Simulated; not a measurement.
# CdF2 (model structure): what the settings do to the optical spectrum

Settings are changed, step by step, from a base run on CdF2 (model structure). The cell was made here by substitution or stacking, whether or not such a phase is known.

Method: DFT, PBE, plane-wave PAW, default files, scalar-relativistic, independent-particle optical response without local fields.

### 1. Set-up

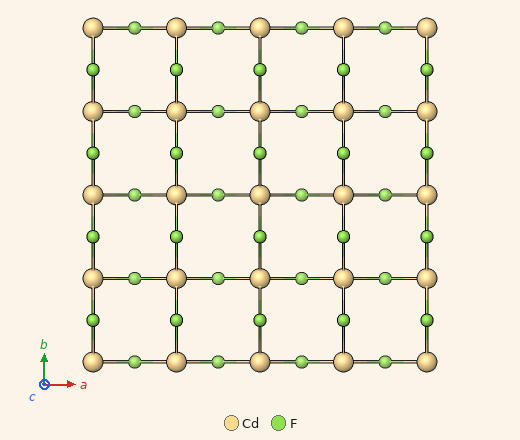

The starting structure, seen from above (cadmium orange, fluorine green). 4×4×1 cells are drawn. Some periodic images of atoms are drawn too.

The cell holds 3 atoms: 1 Cd and 2 F. Its edges and angles: a = 3.128 Å, b = 3.128 Å, c = 28.211 Å, α = 90.0°, β = 90.0°, γ = 90.0°. All Cl replaced by F in a single layer of CdCl2. Vacuum lies along c. The height across the vacuum is the one that the program set for its solve, not the one typed.

### 2. Relaxation

Spectra hang on bond lengths, so the cell is first brought to its minimum.

This step: DFT, PBE, plane-wave PAW, default files, scalar-relativistic, relaxation.

input.yaml

```yaml
crystal:
  lattice:
    - [3.12810118, 0.0, 0.0]
    - [0.0, 3.12810118, 0.0]
    - [0.0, 0.0, 18.87485745]
  atoms:
    - { symbol: Cd, position: [0.0, 0.0, 0.5] }
    - { symbol: F, position: [0.5, 0.0, 0.44157016] }
    - { symbol: F, position: [0.0, 0.5, 0.55842984] }
  periodic: [true, true, false]
kpoints:
  mp_grid: { grid: [7, 7, 1] }
scf:
  occupations: { method: fermi_dirac, width: 0.05 }
hamiltonian:
  xc: pbe
  pseudopotentials: { kind: paw }
output:
  forces: true
  stress: true
relax:
  f_tol: 0.02
  max_steps: 50
  cell: {}
```

Launch:

```sh
dft run input.yaml --threads 4 --pin off --max-ram 8192MiB --backend cpu --events-out ev --progress --plain --runs-dir out
```

Numbers of over 12 decimals in the logs are rounded to 6 here.

What it wrote:

```text
[...]
--- Relaxed structure (13 steps of the walk, 13 accepted, 4 SCFs on fresh bases) ---
  F+E_penalty+E_count = -9871.50708523 eV   max|allowed force component| = 1.376e-3 eV/Å   (the final SCF, on the basis selected at the relaxed cell)
  cell:  # Å, volume = 420.7501 Å³
    - [3.861888, 0, 0]
    - [0, 3.861888, 0.0]
    - [0, 0.0, 28.211420]
  atoms:
    - { symbol: Cd, position: [0, 0, 0.334525] }
    - { symbol: F, position: [0.500000, 0, 0.301332] }
    - { symbol: F, position: [0, 0.500000, 0.367718] }
[key lines of the parts left out:]
SCF converged after 6 iterations
Free energy (F): -9871.507085 eV
Fermi energy:    -6.473573 eV
P = ½ c Tr σ = 0.0129 N/m
```

Run time: 16 s. Hardware: 4 threads of Intel Xeon Platinum 8559C (Emerald Rapids), shared host; peak memory 0.65 GiB; 59 s of CPU time.

With the open boundary the program solves in a cell lengthened to 28.2 Å along the normal; volumes below are of that cell.

Step by step:

```
step  energy less that of the first step (eV)  largest force component (eV/Å)  volume (Å³)
   1                                   0.0000                          4.5251       276.05
   2                                  -1.4026                          1.2588       303.74
   3                                  -1.6333                          0.3303       326.29
   4                                  -1.6527                          0.0777       342.06
   5                                  -1.6558                          0.0499       339.14
   6                                  -1.6564                          0.0001       338.69
  7*                                  -1.8131                          0.0069       338.69
   8                                  -1.8888                          0.0023       359.68
   9                                  -1.9148                          0.0601       391.02
  10                                  -1.9150                          0.0193       391.43
  11                                  -1.9149                          0.0002       391.59
 12*                                  -1.9861                          0.0001       391.59
  13                                  -1.9943                          0.0237       413.59
  14                                  -1.9924                          0.0004       417.28
 15*                                  -2.0088                          0.0003       417.28
  16                                  -2.0078                          0.0014       420.75
 17*                                  -2.0093                          0.0014       420.75
```

Relaxation steps marked * repeat the geometry before them on a plane-wave basis chosen anew for their cell, so energy and pressure can jump there.

Forces are held to the 8 operations that the run works with; a distortion that breaks them can't arise in this run.

```
cell as run  before  after   change
      a (Å)   3.128  3.862  +23.5 %
      b (Å)   3.128  3.862  +23.5 %
```

The atoms that moved most (Å, along periodic axes as changes of fractional coordinates times the final cell, across vacuum about the mean position):

```
atom     dx     dy      dz  length
  F3  0.000  0.000  -0.166   0.166
  F2  0.000  0.000   0.166   0.166
```

Final coordinates:

```xyz
3
Lattice="3.8619 0.0000 0.0000 0.0000 3.8619 0.0000 0.0000 0.0000 28.2114" Properties=species:S:1:pos:R:3
Cd    0.0000    0.0000    9.4374
F     1.9309    0.0000    8.5010
F     0.0000    1.9309   10.3738
```

The relaxation ends with a largest force component of 0.0014 eV/Å.

### 3. Spectrum

With the density converged, the vertical transitions are summed over the zone.

This step: DFT, PBE, plane-wave PAW, default files, scalar-relativistic, independent-particle optical response without local fields.

input.yaml

```yaml
crystal:
  lattice:
    - [3.8618875884, 0.0, 0.0]
    - [0.0, 3.8618875884, 0.0]
    - [0.0, 0.0, 16.87]
  atoms:
    - { symbol: Cd, position: [0.0, 0.0, 0.5] }
    - { symbol: F, position: [0.5, 0.0, 0.4444920907] }
    - { symbol: F, position: [0.0, 0.5, 0.5555079093] }
kpoints:
  mp_grid: { grid: [6, 6, 1] }
scf:
  occupations: { method: fixed }
hamiltonian:
  xc: pbe
  pseudopotentials: { kind: paw }
output:
  optics:
    e_range: [0, 15]
    de: 0.05
    sigma: 0.2
    nscf_kmesh: { grid: [16, 16, 1] }
    bands: { spectra_wanted_up_to: 15 }
```

What it wrote:

```text
[...]
Crystal: 3 atoms, lattice volume = 251.602 Å³
Basis set: ecut = 420 eV, 4961 PW (Γ)
Bands: 21, of which v1, the nominal top of the filled ones, is band 17 counted from 1 (16 counted from 0)
[...]
k-points: 10 of 36
[...]
SCF 1 converged in 9 iterations: F = -9871.507321 eV  dr2 = 3.02e-12
[...]
SCF converged after 9 iterations
Free energy (F): -9871.507321 eV
[...]
Fermi energy:    -6.127731 eV
[...]
(head of the table of spectra)
# eps_inf(xx yy zz) = 1.347626 1.347626 1.285933
# eps_inf_bands = all
# eps_inf_summed_bands(xx yy zz) = 1.278939 1.278939 1.218972
# eps_inf_completed(xx yy zz) = 1.347626 1.347626 1.285933
# k_sum = mesh_cells
# eps2_relative_error = 0.0069
# eps_inf_relative_error = 0.0053
# f_sum_n_eff(xx yy zz) = 6.733029 6.733029 6.770710 of n_electrons = 34.000000
# f_sum_n_eff_momentum_only(xx yy zz) = 5.001498 5.001498 4.899501
# n_bands = 50
# n_bands_set_by = photon_energy
# valid_up_to_ev = 20.186346
# evaluated_top_ev = 121.950000
# all_electron_strengths = true
# band_completion = completed
# lanczos_steps = 9
# wanted_up_to_ev = 15.000000
# change_inside_cells = 0.0005 (estimated)
```

Elapsed: 16 s, on 4 threads; peak memory 1.1 GiB.

This step gave:

- static polarisability along x: 0.4667 Å
- onset (0.5 % absorbance, or the direct gap if higher): 3.985 eV
- strongest absorbance peak: 13.88 eV
- peak absorbance: 4.008 %
- least direct gap on the mesh: 3.952 eV
- bands summed: 50
- spectra valid up to: 20.19 eV
- program's estimate of the k-sum error in Im epsilon: 0.69 %
- electrons in the f-sum: 6.733

The absorbance of the free sheet, E ∥ x or y has structure finer than the step of the table below, so its rows give means over 1 eV, whole bins alone (the curve runs from 0 to 15 eV). Peaks (eV: height): 6.8: 1.77, 9.9: 3.26, 13.9: 4.00.

Absorbance of the free sheet, E ∥ x or y against photon energy; means over each step:

```
photon energy (eV)  absorbance of the free sheet, E ∥ x or y (%)
                 3                                        8.5e-6
                 4                                         0.639
                 5                                          1.24
                 6                                          1.36
                 7                                          1.52
                 8                                          1.15
                 9                                          1.97
                10                                          3.01
                11                                          2.82
                12                                          2.31
                13                                          2.95
                14                                          3.49
```

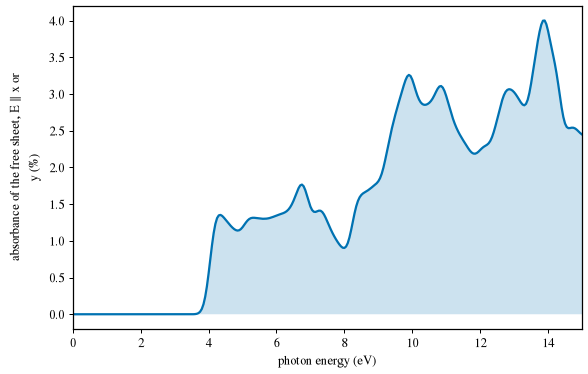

Absorbance of the free sheet, E ∥ x or y, plotted against photon energy.

### 4. Sum at the mesh points, 15×15×1

Without k·p interpolation the sum runs over the mesh points alone, as most programs do it; it is cheaper and noisier.

input.yaml: that of step 3 with these lines changed.

```diff
@@ -21,3 +21,4 @@
     sigma: 0.2
-    nscf_kmesh: { grid: [16, 16, 1] }
+    nscf_kmesh: { grid: [15, 15, 1] }
+    kdotp_interpolation: "off"
     bands: { spectra_wanted_up_to: 15 }
```

What it wrote:

```text
[...]
Crystal: 3 atoms, lattice volume = 251.602 Å³
Basis set: ecut = 420 eV, 4961 PW (Γ)
Bands: 21, of which v1, the nominal top of the filled ones, is band 17 counted from 1 (16 counted from 0)
[...]
k-points: 10 of 36
[...]
SCF 1 converged in 9 iterations: F = -9871.507321 eV  dr2 = 3.02e-12
[...]
SCF converged after 9 iterations
Free energy (F): -9871.507321 eV
[...]
Fermi energy:    -6.127731 eV
[...]
(head of the table of spectra)
# eps_inf(xx yy zz) = 1.347645 1.347645 1.285927
# eps_inf_bands = all
# eps_inf_summed_bands(xx yy zz) = 1.278980 1.278980 1.218956
# eps_inf_completed(xx yy zz) = 1.347645 1.347645 1.285927
# k_sum = mesh_points (output.optics.kdotp_interpolation: off)
# eps_inf_relative_error = 0.0021
# f_sum_n_eff(xx yy zz) = 6.736970 6.736970 6.770234 of n_electrons = 34.000000
# f_sum_n_eff_momentum_only(xx yy zz) = 5.003664 5.003664 4.898630
# n_bands = 50
# n_bands_set_by = photon_energy
# valid_up_to_ev = 20.230093
# evaluated_top_ev = 121.700000
# all_electron_strengths = true
# band_completion = completed
# lanczos_steps = 9
# wanted_up_to_ev = 15.000000
```

Run time: 9.4 s. Hardware: 4 threads; peak memory 0.82 GiB.

This step gave:

| Quantity | Value |
| --- | --- |
| spectra valid up to | 20.23 eV |
| electrons in the f-sum | 6.737 |

The sum runs over mesh points 0.11 Å⁻¹ apart with no interpolation, so peaks are partly noise of the mesh and static values carry its error.

The absorbance of the free sheet has structure finer than the step of the table below, so its rows give means over 1 eV, whole bins alone (the curve runs from 0 to 15 eV). Peaks (eV: height): base run 6.8: 1.77, 9.9: 3.26, 13.9: 4.00; sum at the mesh points, 15×15×1 6.8: 1.76, 9.9: 3.28, 13.9: 4.05.

The runs together. The absorbance of the free sheet by photon energy; means over each step:

```
photon energy (eV)  base run (%)  sum at the mesh points, 15×15×1 (%)
                 3        8.5e-6                               7.7e-6
                 4         0.639                                0.637
                 5          1.24                                 1.24
                 6          1.36                                 1.36
                 7          1.52                                 1.52
                 8          1.15                                 1.15
                 9          1.97                                 1.97
                10          3.01                                 3.01
                11          2.82                                 2.82
                12          2.31                                 2.32
                13          2.95                                 2.94
                14          3.49                                 3.48
```

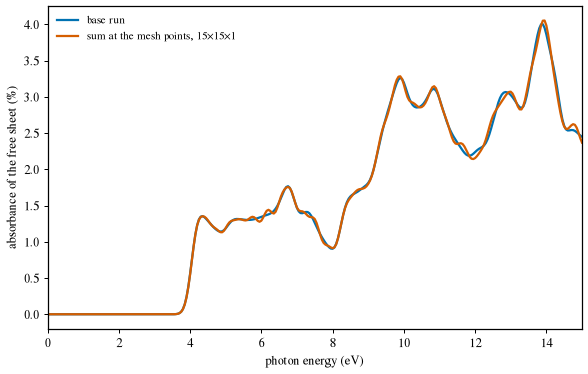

Absorbance of the free sheet against photon energy.

The static polarisability stays at 0.467 Å and the least direct gap stays at 3.95 eV, in 60 % of the base run's time.

### 5. Norm-conserving files

Norm-conserving potentials need a higher cutoff and treat the core region otherwise than PAW, so they check the potentials.

This step: DFT, PBE, plane waves, norm-conserving files, scalar-relativistic, independent-particle optical response without local fields.

input.yaml, the sections that differ from step 4:

```yaml
hamiltonian:
  xc: pbe
  pseudopotentials: { kind: nc }
output:
  optics:
    e_range: [0, 15]
    de: 0.05
    sigma: 0.2
    nscf_kmesh: { grid: [16, 16, 1] }
    bands: { spectra_wanted_up_to: 15 }
# crystal, kpoints, scf: as in step 4
```

What it wrote:

```text
[...]
Crystal: 3 atoms, lattice volume = 251.602 Å³
Basis set: ecut = 1320 eV, 27471 PW (Γ)
Bands: 21, of which v1, the nominal top of the filled ones, is band 17 counted from 1 (16 counted from 0)
[...]
k-points: 10 of 36
[...]
SCF 1 converged in 8 iterations: F = -6134.718673 eV  dr2 = 6.31e-9
[...]
SCF converged after 8 iterations
Free energy (F): -6134.718673 eV
[...]
Fermi energy:    -6.119907 eV
[...]
(head of the table of spectra)
# eps_inf(xx yy zz) = 1.347209 1.347209 1.285850
# eps_inf_bands = all
# eps_inf_summed_bands(xx yy zz) = 1.279614 1.279614 1.220013
# eps_inf_completed(xx yy zz) = 1.347209 1.347209 1.285850
# k_sum = mesh_cells
# eps2_relative_error = 0.0068
# eps_inf_relative_error = 0.0053
# f_sum_n_eff(xx yy zz) = 6.857385 6.857385 6.899518 of n_electrons = 34.000000
# f_sum_n_eff_momentum_only(xx yy zz) = 8.564788 8.564788 8.572734
# n_bands = 51
# n_bands_set_by = photon_energy
# valid_up_to_ev = 20.618367
# evaluated_top_ev = 122.300000
# band_completion = completed
# lanczos_steps = 16
# wanted_up_to_ev = 15.000000
# change_inside_cells = 0.0004 (estimated)
```

Wall time 90 s (4 threads); peak memory 3.6 GiB; 5.8 min of CPU time.

Numbers from this step:

```
static polarisability along x                         : 0.4661 Å
onset (0.5 % absorbance, or the direct gap if higher) : 3.975 eV
peak absorbance                                       : 4.014 %
least direct gap on the mesh                          : 3.942 eV
bands summed                                          : 51
spectra valid up to                                   : 20.62 eV
program's estimate of the k-sum error in Im epsilon   : 0.68 %
electrons in the f-sum                                : 6.857
```

The absorbance of the free sheet has structure finer than the step of the table below, so its rows give means over 1 eV, whole bins alone (the curve runs from 0 to 15 eV). Peaks (eV: height): base run 6.8: 1.77, 9.9: 3.26, 13.9: 4.00; norm-conserving files 6.8: 1.76, 9.9: 3.26, 13.9: 4.01.

The runs together. Table of absorbance of the free sheet by photon energy; means over each step:

```
photon energy (eV)  base run (%)  norm-conserving files (%)
                 3        8.5e-6                     1.1e-5
                 4         0.639                      0.647
                 5          1.24                       1.23
                 6          1.36                       1.36
                 7          1.52                       1.52
                 8          1.15                       1.14
                 9          1.97                       1.96
                10          3.01                       3.01
                11          2.82                       2.82
                12          2.31                       2.30
                13          2.95                       2.95
                14          3.49                       3.47
```

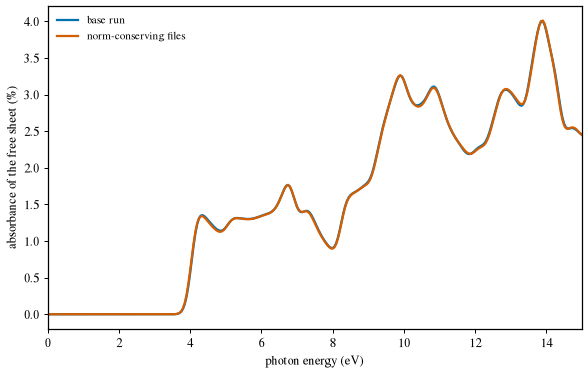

Absorbance of the free sheet against photon energy.

The static polarisability hardly moves (0.4667 to 0.4661 Å), the least direct gap goes from 3.95 to 3.94 eV, the onset goes from 3.98 to 3.97 eV and the strongest peak stays at 13.9 eV, at 5.7 times the base run's time.

### 6. Cost and result

Times are for 4 threads of Intel Xeon Platinum 8559C (Emerald Rapids), shared host. Results by setting:

```
no.                                                run  static polarisability along x (Å)  least direct gap on the mesh (eV)   time  memory (GiB)
  1                                           spectrum                             0.4667                              3.952   16 s           1.1
  2  sum at the mesh points, 15×15×1 (k not converged)                             0.4667                              3.952  9.4 s          0.82
  3                              norm-conserving files                             0.4661                              3.942   90 s           3.6
```

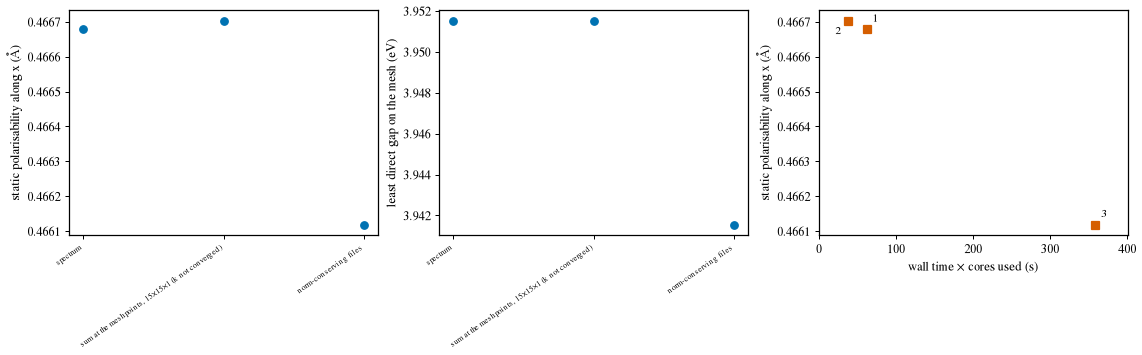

The series as plots; the last panel sets the first result against cost, with the runs numbered as in the table.

### 7. Summary of results

```json
{
 "static polarisability along x": "0.467 Å",
 "onset (0.5 % absorbance, or the direct gap if higher)": "3.98 eV",
 "strongest absorbance peak": "13.9 eV",
 "peak absorbance": "4.01 %"
}
```

**Reading.** The static polarisability changes by under 1 % in “norm-conserving files” and “sum at the mesh points, 15×15×1”. In the base run the highest peak of the absorbance is 4.0 % of normally incident light, at 13.88 eV (E ∥ x, up to 15 eV). Excitons and phonon-assisted transitions are missing, and so are local fields; PBE gaps are as a rule too small, which pulls the onset down and the polarisability up. In the base run ε includes the program's bounded estimate of what the bands above those summed add. In the base run the cell is 16.9 Å high, and the in-plane polarisability is (ε − 1) times that height over 4π; a run in another cell uses its own height.

[Logs are printed without paths, hosts, clocks, repeated set-up lines and the standing remarks that a program may print on its own settings, such as how far it seeks lower states.]

[Hosts, paths, dates, database ids (printed as entryN), source tags and the programs' standing remarks are cut or masked in the printed files.]
